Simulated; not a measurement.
# Na_i in NaAsF₆: formation energy and charge states

A Na interstitial, placed in a void with 6 neighbours (Na_i) in NaAsF₆ (R3̄), in a supercell of 64 atoms. The total energies were computed with PBEsol. Formation energies are given with chemical potentials of the pure elements. For Na this is the Na-rich limit, where the defect costs the least; other conditions shift all charge states alike. The solid line is the lowest formation energy, dotted lines continue each charge state, and the slope is the charge.

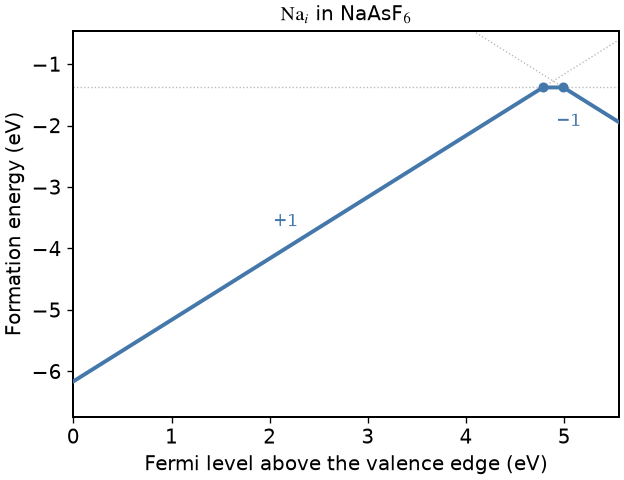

From the valence edge to the conduction edge the lowest charge state goes +1 → 0 → −1. The transition levels are ε(+1/0) = 4.78 eV and ε(0/−1) = 4.99 eV above the valence edge. The range of 0 is narrower than the shift that the finite-size corrections give these levels, so it is uncertain. The formation energy is negative throughout the gap, which means that the host isn't stable against this defect under these conditions.

Charge states from +1 to −1 were run. Only this site was run; in some charge states another one may be lower. The corrections for finite cell size reach 0.64 eV. PBEsol gives a gap of 5.56 eV, probably less than the measured one, and it can misplace deep levels by an eV or more. The host's structure is taken as given; whether NaAsF₆ has it at room conditions isn't tested.

Measured cost of this study's runs, whether or not they are used above, all on 4 threads of Arm Neoverse V1, shared host:

| run | level | formula | atoms | charge | k-mesh | cutoff | runs | wall time |
| --- | --- | --- | --- | --- | --- | --- | --- | --- |
| relaxation of atoms | PBEsol | Na9As8F48 | 65 | -1 | 1×1×1 | 420 eV | 1 | 6.6 min |
| relaxation of atoms | PBEsol, spin-polarised | Na9As8F48 | 65 | 0 | 1×1×1 | 420 eV | 1 | 7.4 min |
| relaxation of atoms | PBEsol | Na9As8F48 | 65 | +1 | 1×1×1 | 420 eV | 1 | 1.8 min |
| relaxation of atoms and bands | PBEsol | NaAsF6 | 8 | 0 | 2×2×2 | 420 eV | 1 | 7.2 s |
| SCF, from a saved state | PBEsol | Na9As8F48 | 65 | -1 | 2×2×2 | 420 eV | 1 | 94 s |
| SCF, from a saved state | PBEsol, spin-polarised | Na9As8F48 | 65 | 0 | 2×2×2 | 420 eV | 2 | 3.9 to 4.3 min each |
| SCF and fields at the nuclei, from a saved state | PBEsol, spin-polarised | Na9As8F48 | 65 | 0 | 2×2×2 | 420 eV | 1 | 3.3 min |
| SCF, from a saved state | PBEsol | Na9As8F48 | 65 | +1 | 2×2×2 | 420 eV | 1 | 79 s |
| SCF and bands | PBEsol | NaAsF6 | 8 | 0 | 4×4×4 | 420 eV | 1 | 8.7 s |
| place-levels (post-processing) | PBEsol | Na9As8F48 | 65 | 0 | – | – | 1 | 0.39 s |

Each time is that of one step. Some steps read the files of earlier runs, which need not all be listed here.
